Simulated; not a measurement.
# BN: one atom moved over a plane

The task, for BN: map the energy of atom 2 (N) over a plane.

Computed with an electronic-structure code (DFT r2SCAN, scalar-relativistic, plane waves, PAW, unless a step's input says otherwise).

## Step 1: Starting point

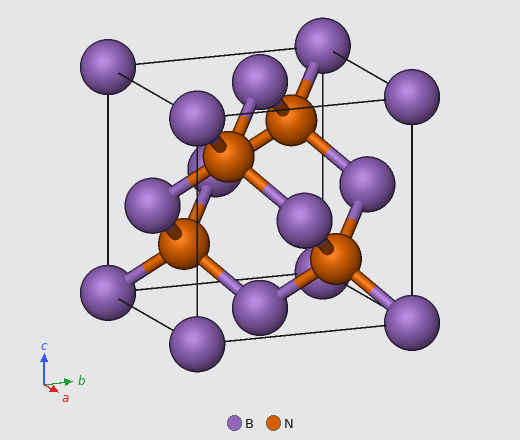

Start, viewed slightly off an axis; boron purple, nitrogen orange. Atoms on the faces are drawn again on the opposite ones. The cell drawn here is the conventional one.

Coordinates:

```
CELL_PARAMETERS angstrom
0.00000 1.81300 1.81300
1.81300 0.00000 1.81300
1.81300 1.81300 0.00000
ATOMIC_POSITIONS crystal
B 0.00000 0.00000 0.00000
N 0.75000 0.75000 0.75000
```

The structure comes from the Materials Project (structure only).

## Step 2: A first look at the start

Contents of input.yaml:

```yaml
crystal:
  lattice:
    - [0.0, 1.813001, 1.813001]
    - [1.813001, 0.0, 1.813001]
    - [1.813001, 1.813001, 0.0]
  atoms:
    - { symbol: B, position: [0.0, 0.0, 0.0] }
    - { symbol: "N", position: [0.75, 0.75, 0.75] }
basis:
  ecutwfc: 250.0
kpoints:
  mp_grid: { grid: [8, 8, 8] }
hamiltonian:
  xc: r2scan
scf:
  occupations: { method: gaussian, width: 0.1 }
output:
  forces: true
  stress: true
  eigenvalues: true
```

Run with:

```sh
> dft run input.yaml --threads 1 --pin off --max-ram 2560MiB --backend cpu --events-out ev --progress --plain --runs-dir out
```

Standard output:

```text
Warning: basis.ecutwfc = 250 eV is below the records' recommended 500 eV, and the density's cutoff is lower with it unless basis.ecutrho_ratio is high enough to keep the records' density cutoff: compare with a run at a higher cutoff
Warning: RAYON_NUM_THREADS=1 ignored (pool sized by the plan → 1); use --threads N
Engine: dft, x86_64-unknown-linux-gnu
Pseudopotentials: kind: paw
Pseudopotential: B, paw, valence charge 3, recommended cutoff 500 eV (meta_gga), B.paw
Pseudopotential: N, paw, valence charge 5, recommended cutoff 500 eV (meta_gga), N.paw
Functional definition: r2SCAN
  parameter k0 = 0.174
  parameter k1 = 0.065
  parameter a1 = 4.9479
  exchange = r2scan_x(k0 = k0, k1 = k1, a1 = a1)
  correlation = r2scan_c
Crystal: 2 atoms, lattice volume = 11.919 Å³
Basis set: ecut = 250 eV, 113 PW (Γ), exchange–correlation on 60×60×60 points (64 copies of the dense FFT grid, shifted against one another)
Bands: 8, of which v1, the nominal top of the filled ones, is band 4 counted from 1 (3 counted from 0)
Symmetry: 24 space group operations
Space group: F-43m (ITA 216), of the structure as read, at distance tolerance 2.3e-5 Å
k-points: 29 of 512 (time reversal used)
Non-local potential: B, projectors of the file, l = 0: 2, l = 1: 2, l = 2: 1
Non-local potential: N, projectors of the file, l = 0: 2, l = 1: 2, l = 2: 1
PAW form: soft (Blöchl's): semilocal exchange-correlation on the pseudo side does not see the compensation charge
PAW frozen core: B, regenerated for the run's functional (the file was generated under x = pbe(κ = 0.804, μ = 0.2195149727645171), c = pbe(β = 0.06672455060314922))
PAW frozen core: N, regenerated for the run's functional (the file was generated under x = pbe(κ = 0.804, μ = 0.2195149727645171), c = pbe(β = 0.06672455060314922))
PAW one-centre angular grid: B, 302 points (default); XC on 160 Gauss nodes
PAW one-centre angular grid: N, 302 points (default); XC on 160 Gauss nodes
Initial density: superposition of atomic densities (neutral atoms: chi_scale 0, normalization atom), corrected by the library's trained network
Initial wavefunctions: pseudopotential atomic-orbital guess
Functional: x = r2scan, c = r2scan; τ floored in thin density (d = 2e-4 eV/Å³)
SCF iter   1: F=—  HF=-542.863967 eV  |F-HF|=—  |Δ(HF+E_count)|=         —  Δρ=3.43e-2  dr2=3.32e-2  dr2_τ=2.67e-1  ethr=1.77e-3  ⟨swp⟩=4.2  Hψ=1475  notcnv=0
preconditioner: auto → none  [insulator: Δε(μ)=4.783 eV  Ē_g=21.274 eV  σ=0.100 eV  W_gap=1.00  n_scr=0 (ndim 8)  ℏωp=30.4 eV  f_vac=0.000  D(μ)=0.00/eV (n_scr^D=0)  ε∞_Penn≈3.0]
SCF iter   2: F=—  HF=-542.963594 eV  |F-HF|=—  |Δ(HF+E_count)|=   9.96e-2  Δρ=1.69e-2  dr2=1.09e-2  dr2_τ=2.09e-3  ethr=4.15e-4  ⟨swp⟩=2.9  Hψ=660  notcnv=0
SCF iter   3: F=—  HF=-542.965471 eV  |F-HF|=—  |Δ(HF+E_count)|=   1.88e-3  Δρ=5.90e-3  dr2=1.37e-3  dr2_τ=4.76e-4  ethr=1.36e-4  ⟨swp⟩=1.9  Hψ=296  notcnv=0
SCF iter   4: F=—  HF=-542.965414 eV  |F-HF|=—  |Δ(HF+E_count)|=   5.68e-5  Δρ=6.89e-4  dr2=4.91e-5  dr2_τ=2.18e-6  ethr=1.71e-5  ⟨swp⟩=2.4  Hψ=359  notcnv=0
SCF iter   5: F=—  HF=-542.965412 eV  |F-HF|=—  |Δ(HF+E_count)|=   2.31e-6  Δρ=1.80e-4  dr2=2.83e-6  dr2_τ=2.42e-7  ethr=6.14e-7  ⟨swp⟩=2.4  Hψ=335  notcnv=0
SCF iter   6: F=-542.965411 eV  HF=-542.965412 eV  |F-HF|=3.34e-8  |Δ(HF+E_count)|=   4.36e-7  Δρ=2.70e-5  dr2=6.41e-8  dr2_τ=2.68e-9  ethr=1.25e-9  ⟨swp⟩=3.3  Hψ=1056  notcnv=0
SCF 1 converged in 6 iterations: F = -542.965411 eV  dr2 = 6.41e-8
SCF converged after 6 iterations
Free energy (F): -542.965411 eV
Harris-Foulkes:  -542.965412 eV  (|F-HF|=3.34e-8)
Internal energy: -542.965411 eV  (E = F + TS)
E sigma→0 (E₀):  -542.965411 eV
Fermi energy:    13.344736 eV
--- Per-component energies (eV) ---
  E_band       = 21.170222
  E_kinetic    = 188.061554
  E_local      = -173.627007  (includes V_loc(G=0)·N_el)
  E_nonlocal   = 52.229413
  E_hartree    = 49.108000
  E_xc         = -93.279556
  E_vxc        = -129.280150  (∫ρ·V_xc dr)
  E_paw        = -208.113878  (= ΣΔE_a)
  E_vpaw       = -21.603085  (= ΣTr[D̂ρ^β])
  E_aug_tail   = 0.001310  (compensation charges beyond the density's cutoff)
  E_vtau       = 7.174832  (kinetic-family band-sum trace: ∫τ·v_τ [+ j·A + Jᵃ·Aᵃ] dr)
  E_ewald      = -357.297240
  E_core_change = -0.048007  (= ΣΔE_core)
  E_smearing   = -0.000000  (= −TS)
  E_closure    = -0.000000  (closes the sum)
  Σ components = -542.965411   (vs F -542.965411, Δ=0.00e0)
--- Forces (eV/Å), atoms counted from 1 ---
  atom   1  B     -0.00000000     0.00000000     0.00000000
  atom   2  N      0.00000000     0.00000000    -0.00000000
  max |Σ_I F_I| component: 6.01e-16 eV/Å
--- Stress (GPa, compression-positive) ---
        6.237378      -0.000000      -0.000000
       -0.000000       6.237378       0.000000
       -0.000000       0.000000       6.237378
  P = ⅓ Tr σ = 6.2374 GPa (62.374 kbar)
--- Band table (eV; the first three rows and the last of 29) ---
  k-point 0: bands = ["-10.4018", "10.8585", "10.8585", "10.8585", "20.5044", "20.5044", "20.5044", "21.5538"]
  k-point 1: bands = ["-10.0088", "8.9280", "10.4808", "10.4808", "20.7174", "21.0979", "21.0979", "22.9639"]
  k-point 2: bands = ["-8.8886", "5.2229", "9.7600", "9.7600", "21.0937", "22.1003", "22.1003", "25.5157"]
  k-point 28: bands = ["-4.5258", "2.9556", "3.7525", "4.2605", "21.2714", "25.0144", "26.3722", "26.4479"]
```

It took 0.55 s on 1 thread of Intel Xeon Platinum 8488C (Sapphire Rapids), shared host; peak memory 0.31 GiB.

No relaxation comes first: the listed cell is the starting point.

## Step 3: The undisturbed cell

Edit input.yaml of step 2 so:

```diff
@@ -11,3 +11,3 @@
 kpoints:
-  mp_grid: { grid: [8, 8, 8] }
+  mp_grid: { grid: [12, 12, 12] }
 hamiltonian:
@@ -15,3 +15,3 @@
 scf:
-  occupations: { method: gaussian, width: 0.1 }
+  occupations: { method: gaussian, width: 0.05 }
 output:
```

Run with:

```sh
> dft run input.yaml --threads 1 --pin off --max-ram 2560MiB --backend cpu --events-out ev --progress --plain --runs-dir out
```

Standard output:

```text
Warning: basis.ecutwfc = 250 eV is below the records' recommended 500 eV, and the density's cutoff is lower with it unless basis.ecutrho_ratio is high enough to keep the records' density cutoff: compare with a run at a higher cutoff
Warning: RAYON_NUM_THREADS=1 ignored (pool sized by the plan → 1); use --threads N
[... 10 set-up lines as earlier in the session ...]
Crystal: 2 atoms, lattice volume = 11.919 Å³
Basis set: ecut = 250 eV, 113 PW (Γ), exchange–correlation on 60×60×60 points (64 copies of the dense FFT grid, shifted against one another)
Bands: 8, of which v1, the nominal top of the filled ones, is band 4 counted from 1 (3 counted from 0)
[... 2 set-up lines as earlier in the session ...]
k-points: 72 of 1728 (time reversal used)
[... 10 set-up lines as earlier in the session ...]
SCF iter   1: F=—  HF=-542.862519 eV  |F-HF|=—  |Δ(HF+E_count)|=         —  Δρ=3.44e-2  dr2=3.34e-2  dr2_τ=2.66e-1  ethr=1.77e-3  ⟨swp⟩=4.4  Hψ=3677  notcnv=0
preconditioner: auto → none  [insulator: Δε(μ)=4.783 eV  Ē_g=21.273 eV  σ=0.050 eV  W_gap=1.00  n_scr=0 (ndim 8)  ℏωp=30.4 eV  f_vac=0.000  D(μ)=0.00/eV (n_scr^D=0)  ε∞_Penn≈3.0]
SCF iter   2: F=—  HF=-542.962115 eV  |F-HF|=—  |Δ(HF+E_count)|=   9.96e-2  Δρ=1.69e-2  dr2=1.09e-2  dr2_τ=2.10e-3  ethr=4.17e-4  ⟨swp⟩=2.9  Hψ=1655  notcnv=0
SCF iter   3: F=—  HF=-542.963998 eV  |F-HF|=—  |Δ(HF+E_count)|=   1.88e-3  Δρ=5.91e-3  dr2=1.37e-3  dr2_τ=4.77e-4  ethr=1.37e-4  ⟨swp⟩=2.8  Hψ=1010  notcnv=0
SCF iter   4: F=—  HF=-542.963945 eV  |F-HF|=—  |Δ(HF+E_count)|=   5.26e-5  Δρ=6.86e-4  dr2=4.86e-5  dr2_τ=2.15e-6  ethr=1.71e-5  ⟨swp⟩=2.4  Hψ=885  notcnv=0
SCF iter   5: F=—  HF=-542.963942 eV  |F-HF|=—  |Δ(HF+E_count)|=   2.59e-6  Δρ=1.77e-4  dr2=2.72e-6  dr2_τ=2.35e-7  ethr=6.07e-7  ⟨swp⟩=2.4  Hψ=831  notcnv=0
SCF iter   6: F=-542.963942 eV  HF=-542.963942 eV  |F-HF|=3.09e-8  |Δ(HF+E_count)|=   3.98e-7  Δρ=2.62e-5  dr2=6.02e-8  dr2_τ=2.59e-9  ethr=1.25e-9  ⟨swp⟩=3.3  Hψ=2551  notcnv=0
SCF 1 converged in 6 iterations: F = -542.963942 eV  dr2 = 6.02e-8
SCF converged after 6 iterations
Free energy (F): -542.963942 eV
Harris-Foulkes:  -542.963942 eV  (|F-HF|=3.09e-8)
Internal energy: -542.963942 eV  (E = F + TS)
E sigma→0 (E₀):  -542.963942 eV
Fermi energy:    13.344399 eV
--- Per-component energies (eV) ---
  E_band       = 21.168037
  E_kinetic    = 188.058243
  E_local      = -173.617342  (includes V_loc(G=0)·N_el)
  E_nonlocal   = 52.227020
  E_hartree    = 49.104374
  E_xc         = -93.280638
  E_vxc        = -129.281903  (∫ρ·V_xc dr)
  E_paw        = -208.111662  (= ΣΔE_a)
  E_vpaw       = -21.600538  (= ΣTr[D̂ρ^β])
  E_aug_tail   = 0.001310  (compensation charges beyond the density's cutoff)
  E_vtau       = 7.175064  (kinetic-family band-sum trace: ∫τ·v_τ [+ j·A + Jᵃ·Aᵃ] dr)
  E_ewald      = -357.297240
  E_core_change = -0.048007  (= ΣΔE_core)
  E_smearing   = -0.000000  (= −TS)
  E_closure    = 0.000000  (closes the sum)
  Σ components = -542.963942   (vs F -542.963942, Δ=0.00e0)
--- Forces (eV/Å), atoms counted from 1 ---
  atom   1  B     -0.00000000     0.00000000    -0.00000000
  atom   2  N      0.00000000    -0.00000000    -0.00000000
  max |Σ_I F_I| component: 5.27e-16 eV/Å
--- Stress (GPa, compression-positive) ---
        5.583505      -0.000000      -0.000000
       -0.000000       5.583505       0.000000
       -0.000000       0.000000       5.583505
  P = ⅓ Tr σ = 5.5835 GPa (55.835 kbar)
--- Band table (eV; the first three rows and the last of 72) ---
  k-point 0: bands = ["-10.4021", "10.8579", "10.8579", "10.8579", "20.5040", "20.5040", "20.5040", "21.5533"]
  k-point 1: bands = ["-10.2267", "9.9198", "10.6787", "10.6787", "20.6227", "20.7885", "20.7885", "22.2398"]
  k-point 2: bands = ["-9.7171", "7.7954", "10.2777", "10.2777", "20.8460", "21.4621", "21.4621", "23.8230"]
  k-point 71: bands = ["-4.5263", "2.9552", "3.7522", "4.2602", "21.2711", "25.0140", "26.3721", "26.4472"]
```

It took 0.79 s on 1 thread of Intel Xeon Platinum 8488C (Sapphire Rapids), shared host; peak memory 0.33 GiB.

Reference values: F = -542.9639 eV; pressure 5.58 GPa; largest force 0.000 eV/Å; gap on the mesh 4.97 eV.

## Step 4: Setting up one atom moved over a plane

Atom 2 (N) is moved by p along (1.000, 0.000, 0.000) and q along (0.000, 0.000, 1.000) (Å), all else fixed; its images in the other cells move with it. Points alike by symmetry are run once.

## Step 5: Point p = -0.200, q = -0.200

Edit input.yaml of step 3 so:

```diff
@@ -7,3 +7,3 @@
     - { symbol: B, position: [0.0, 0.0, 0.0] }
-    - { symbol: "N", position: [0.75, 0.75, 0.75] }
+    - { symbol: "N", position: [0.75, 0.6396856648, 0.75] }
 basis:
```

Run with:

```sh
> dft run input.yaml --threads 1 --pin off --max-ram 2560MiB --backend cpu --events-out ev --progress --plain --runs-dir out
```

Standard output:

```text
Warning: basis.ecutwfc = 250 eV is below the records' recommended 500 eV, and the density's cutoff is lower with it unless basis.ecutrho_ratio is high enough to keep the records' density cutoff: compare with a run at a higher cutoff
Warning: RAYON_NUM_THREADS=1 ignored (pool sized by the plan → 1); use --threads N
[... 10 set-up lines as earlier in the session ...]
Crystal: 2 atoms, lattice volume = 11.919 Å³
Basis set: ecut = 250 eV, 113 PW (Γ), exchange–correlation on 60×60×60 points (64 copies of the dense FFT grid, shifted against one another)
Bands: 8, of which v1, the nominal top of the filled ones, is band 4 counted from 1 (3 counted from 0)
Symmetry: 2 space group operations
Space group: Cm (ITA 8), of the structure as read, at distance tolerance 2.3e-5 Å
k-points: 476 of 1728 (time reversal used)
[... 10 set-up lines as earlier in the session ...]
SCF iter   1: F=—  HF=-541.842824 eV  |F-HF|=—  |Δ(HF+E_count)|=         —  Δρ=3.63e-2  dr2=3.69e-2  dr2_τ=2.96e-1  ethr=1.77e-3  ⟨swp⟩=4.3  Hψ=24479  notcnv=0
preconditioner: auto → none  [insulator: Δε(μ)=2.327 eV  Ē_g=21.257 eV  σ=0.050 eV  W_gap=1.00  n_scr=0 (ndim 8)  ℏωp=30.4 eV  f_vac=0.000  D(μ)=0.00/eV (n_scr^D=0)  ε∞_Penn≈3.0]
SCF iter   2: F=—  HF=-541.936891 eV  |F-HF|=—  |Δ(HF+E_count)|=   9.41e-2  Δρ=1.81e-2  dr2=1.23e-2  dr2_τ=2.36e-3  ethr=4.62e-4  ⟨swp⟩=2.9  Hψ=11002  notcnv=0
SCF iter   3: F=—  HF=-541.939695 eV  |F-HF|=—  |Δ(HF+E_count)|=   2.80e-3  Δρ=6.43e-3  dr2=2.38e-3  dr2_τ=6.63e-4  ethr=1.53e-4  ⟨swp⟩=3.0  Hψ=7265  notcnv=0
SCF iter   4: F=—  HF=-541.939217 eV  |F-HF|=—  |Δ(HF+E_count)|=   4.78e-4  Δρ=9.03e-4  dr2=8.35e-5  dr2_τ=3.63e-6  ethr=2.97e-5  ⟨swp⟩=2.3  Hψ=5765  notcnv=0
SCF iter   5: F=—  HF=-541.939210 eV  |F-HF|=—  |Δ(HF+E_count)|=   6.54e-6  Δρ=2.55e-4  dr2=5.60e-6  dr2_τ=5.07e-7  ethr=1.04e-6  ⟨swp⟩=2.2  Hψ=5512  notcnv=0
SCF iter   6: F=—  HF=-541.939210 eV  |F-HF|=—  |Δ(HF+E_count)|=   8.27e-7  Δρ=4.54e-5  dr2=1.86e-7  dr2_τ=7.29e-9  ethr=7.00e-8  ⟨swp⟩=2.0  Hψ=5237  notcnv=0
SCF iter   7: F=-541.939210 eV  HF=-541.939210 eV  |F-HF|=8.18e-10  |Δ(HF+E_count)|=   2.97e-8  Δρ=5.15e-6  dr2=2.16e-9  dr2_τ=8.52e-11  ethr=1.25e-9  ⟨swp⟩=5.0  Hψ=18254  notcnv=0
SCF 1 converged in 7 iterations: F = -541.939210 eV  dr2 = 2.16e-9
SCF converged after 7 iterations
Free energy (F): -541.939210 eV
Harris-Foulkes:  -541.939210 eV  (|F-HF|=8.18e-10)
Internal energy: -541.939210 eV  (E = F + TS)
E sigma→0 (E₀):  -541.939210 eV
Fermi energy:    13.496584 eV
--- Per-component energies (eV) ---
  E_band       = 20.632403
  E_kinetic    = 189.861840
  E_local      = -179.396245  (includes V_loc(G=0)·N_el)
  E_nonlocal   = 53.007462
  E_hartree    = 50.768744
  E_xc         = -93.526684
  E_vxc        = -129.693360  (∫ρ·V_xc dr)
  E_paw        = -208.394963  (= ΣΔE_a)
  E_vpaw       = -21.931524  (= ΣTr[D̂ρ^β])
  E_aug_tail   = 0.001350  (compensation charges beyond the density's cutoff)
  E_vtau       = 7.245860  (kinetic-family band-sum trace: ∫τ·v_τ [+ j·A + Jᵃ·Aᵃ] dr)
  E_ewald      = -354.212707
  E_core_change = -0.048007  (= ΣΔE_core)
  E_smearing   = -0.000000  (= −TS)
  E_closure    = -0.000000  (closes the sum)
  Σ components = -541.939210   (vs F -541.939210, Δ=0.00e0)
--- Forces (eV/Å), atoms counted from 1 ---
  atom   1  B     -4.92267670     3.62945544    -4.92267670
  atom   2  N      4.92268191    -3.62953631     4.92268191
  max |Σ_I F_I| component: 8.09e-5 eV/Å
--- Stress (GPa, compression-positive) ---
       23.875457      -8.180446      21.933078
       -8.180533      32.467795      -8.180533
       21.933078      -8.180446      23.875457
  P = ⅓ Tr σ = 26.7396 GPa (267.396 kbar)
--- Band table (eV; the first three rows and the last of 476) ---
  k-point 0: bands = ["-10.4737", "8.0008", "11.1909", "12.2513", "19.8063", "20.1444", "21.0486", "23.9163"]
  k-point 1: bands = ["-10.3013", "7.7172", "10.4737", "12.1275", "19.5727", "20.4620", "21.5740", "24.4610"]
  k-point 2: bands = ["-9.8007", "6.7310", "9.1076", "11.8795", "19.3402", "20.8205", "22.9305", "25.7011"]
  k-point 475: bands = ["-6.3448", "0.4641", "6.9967", "9.9944", "19.3657", "20.8601", "24.7087", "25.8981"]
```

It took 3.4 s on 1 thread of Intel Xeon Platinum 8488C (Sapphire Rapids), shared host; peak memory 0.34 GiB.

## Step 6: p = -0.200, q = 0.000

Edit input.yaml of step 5 so:

```diff
@@ -7,3 +7,3 @@
     - { symbol: B, position: [0.0, 0.0, 0.0] }
-    - { symbol: "N", position: [0.75, 0.6396856648, 0.75] }
+    - { symbol: "N", position: [0.8051571676, 0.6948428324, 0.6948428324] }
 basis:
```

Run with:

```sh
> dft run input.yaml --threads 1 --pin off --max-ram 2560MiB --backend cpu --events-out ev --progress --plain --runs-dir out
```

Standard output:

```text
[... 36 lines left out ...]
SCF 1 converged in 7 iterations: F = -542.452877 eV  dr2 = 2.58e-9
SCF converged after 7 iterations
Free energy (F): -542.452877 eV
Harris-Foulkes:  -542.452877 eV  (|F-HF|=1.08e-9)
Internal energy: -542.452877 eV  (E = F + TS)
E sigma→0 (E₀):  -542.452877 eV
Fermi energy:    13.744369 eV
--- Per-component energies (eV) ---
  E_band       = 20.936925
  E_kinetic    = 188.920518
  E_local      = -176.303048  (includes V_loc(G=0)·N_el)
  E_nonlocal   = 52.550692
  E_hartree    = 49.893497
  E_xc         = -93.405921
  E_vxc        = -129.492592  (∫ρ·V_xc dr)
  E_paw        = -208.228702  (= ΣΔE_a)
  E_vpaw       = -21.738394  (= ΣTr[D̂ρ^β])
  E_aug_tail   = 0.001398  (compensation charges beyond the density's cutoff)
  E_vtau       = 7.211853  (kinetic-family band-sum trace: ∫τ·v_τ [+ j·A + Jᵃ·Aᵃ] dr)
  E_ewald      = -355.833305
  E_core_change = -0.048007  (= ΣΔE_core)
  E_smearing   = -0.000000  (= −TS)
  E_closure    = -0.000000  (closes the sum)
  Σ components = -542.452877   (vs F -542.452877, Δ=0.00e0)
--- Forces (eV/Å), atoms counted from 1 ---
  atom   1  B     -4.86076866     0.00000000     0.00000000
  atom   2  N      4.86076838    -0.00000000     0.00000000
  max |Σ_I F_I| component: 2.82e-7 eV/Å
--- Stress (GPa, compression-positive) ---
       10.964831       0.000000      -0.000000
        0.000000      17.296295      -9.096309
       -0.000000      -9.096309      17.296295
  P = ⅓ Tr σ = 15.1858 GPa (151.858 kbar)
--- Band table (eV; the first three rows and the last of 280) ---
  k-point 0: bands = ["-10.4362", "8.7070", "11.2215", "12.1275", "19.8285", "19.8314", "21.7417", "22.5682"]
  k-point 1: bands = ["-10.2647", "8.1479", "10.8277", "11.9399", "19.9469", "20.0519", "21.7749", "23.4885"]
  k-point 2: bands = ["-9.7657", "6.6346", "10.0617", "11.5192", "20.1362", "20.5472", "22.6803", "25.0330"]
  k-point 279: bands = ["-4.7421", "2.4374", "4.2839", "4.5158", "20.0407", "23.5431", "26.5895", "28.8191"]
```

Wall time 2.1 s (1 thread of Intel Xeon Platinum 8488C (Sapphire Rapids), shared host); peak memory 0.35 GiB.

## Step 7: Point p = -0.200, q = -0.100

Edit input.yaml of step 6 so:

```diff
@@ -7,3 +7,3 @@
     - { symbol: B, position: [0.0, 0.0, 0.0] }
-    - { symbol: "N", position: [0.8051571676, 0.6948428324, 0.6948428324] }
+    - { symbol: "N", position: [0.7775785838, 0.6672642486, 0.7224214162] }
 basis:
```

Run with:

```sh
> dft run input.yaml --threads 1 --pin off --max-ram 2560MiB --backend cpu --events-out ev --progress --plain --runs-dir out
```

Standard output:

```text
[... 36 lines left out ...]
SCF 1 converged in 7 iterations: F = -542.320403 eV  dr2 = 2.20e-9
SCF converged after 7 iterations
Free energy (F): -542.320403 eV
Harris-Foulkes:  -542.320403 eV  (|F-HF|=8.83e-10)
Internal energy: -542.320403 eV  (E = F + TS)
E sigma→0 (E₀):  -542.320403 eV
Fermi energy:    13.699048 eV
--- Per-component energies (eV) ---
  E_band       = 20.858336
  E_kinetic    = 189.162530
  E_local      = -177.093808  (includes V_loc(G=0)·N_el)
  E_nonlocal   = 52.665266
  E_hartree    = 50.117306
  E_xc         = -93.437110
  E_vxc        = -129.544633  (∫ρ·V_xc dr)
  E_paw        = -208.270677  (= ΣΔE_a)
  E_vpaw       = -21.787299  (= ΣTr[D̂ρ^β])
  E_aug_tail   = 0.001379  (compensation charges beyond the density's cutoff)
  E_vtau       = 7.220751  (kinetic-family band-sum trace: ∫τ·v_τ [+ j·A + Jᵃ·Aᵃ] dr)
  E_ewald      = -355.417283
  E_core_change = -0.048007  (= ΣΔE_core)
  E_smearing   = -0.000000  (= −TS)
  E_closure    = 0.000000  (closes the sum)
  Σ components = -542.320403   (vs F -542.320403, Δ=0.00e0)
--- Forces (eV/Å), atoms counted from 1 ---
  atom   1  B     -4.86911330     1.81170247    -2.62209675
  atom   2  N      4.86911916    -1.81166499     2.62209079
  max |Σ_I F_I| component: 3.75e-5 eV/Å
--- Stress (GPa, compression-positive) ---
       14.266965      -4.061217      10.992475
       -4.061142      21.122357      -8.834675
       10.992362      -8.834605      18.992845
  P = ⅓ Tr σ = 18.1274 GPa (181.274 kbar)
--- Band table (eV; the first three rows and the last of 868) ---
  k-point 0: bands = ["-10.4464", "8.5316", "11.1610", "12.2056", "19.8311", "19.9410", "21.3823", "23.0489"]
  k-point 1: bands = ["-10.2740", "8.1005", "10.6201", "12.0420", "19.7211", "20.1846", "21.7906", "23.7416"]
  k-point 2: bands = ["-9.7733", "6.7741", "9.6346", "11.6940", "19.6947", "20.5705", "22.9569", "25.1735"]
  k-point 867: bands = ["-6.2815", "0.3550", "7.2953", "9.9220", "19.6257", "21.4047", "24.2369", "26.2364"]
```

It took 8.9 s on 1 thread of Intel Xeon Platinum 8488C (Sapphire Rapids), shared host; peak memory 0.42 GiB.

(Continued in part 2 of 2.)
